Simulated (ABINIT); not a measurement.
# The band structure of Li₃ClO

Li₃ClO (space group Pm3̄m, No. 221), with a = 3.908 Å. The bands below were computed with PBEsol in ABINIT (a plane-wave cutoff of 980 eV). Dots are the computed points. Zero is the top of the valence band.

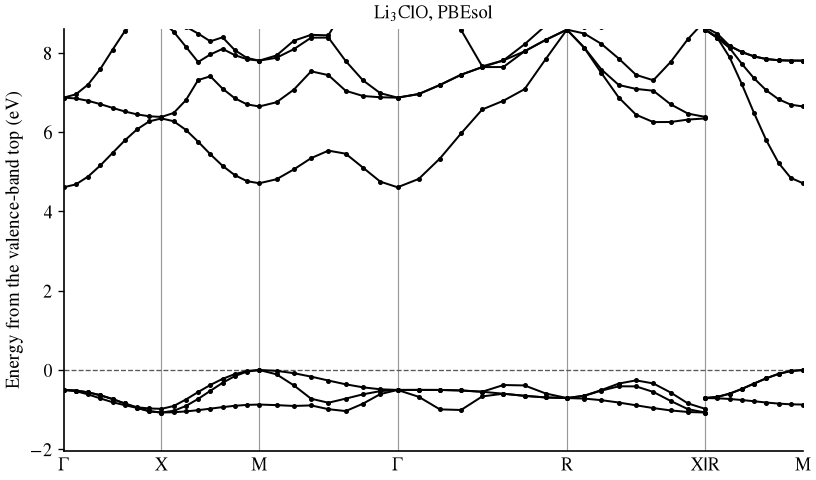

On the lines shown, the highest filled state is at M, the lowest empty one at Γ. That makes an indirect gap of 4.61 eV. Vertical transitions start at 4.71 eV, at M. The uppermost set of filled bands, three in number, spans 1.1 eV on these lines. PBEsol as a rule gives too small a gap, so the measured one is probably larger.

| point | highest filled (eV) | lowest empty (eV) | difference (eV) |
| --- | --- | --- | --- |
| Γ | −0.50 | 4.61 | 5.11 |
| X | −0.98 | 6.35 | 7.33 |
| M | 0.00 | 4.71 | 4.71 |
| R | −0.71 | 8.59 | 9.30 |

Measured cost of this study's runs, whether or not they are used above (ABINIT, PBEsol, Li3ClO, 5 atoms, cutoff 36 Ha), all on 4 MPI ranks of Arm Neoverse N1, shared host:

| run | k-mesh | wall time |
| --- | --- | --- |
| SCF | 6×6×6 | 22 s |
| bands | – | 27 s |

Each time is that of one step. Some steps read the files of earlier runs, which need not all be listed here.
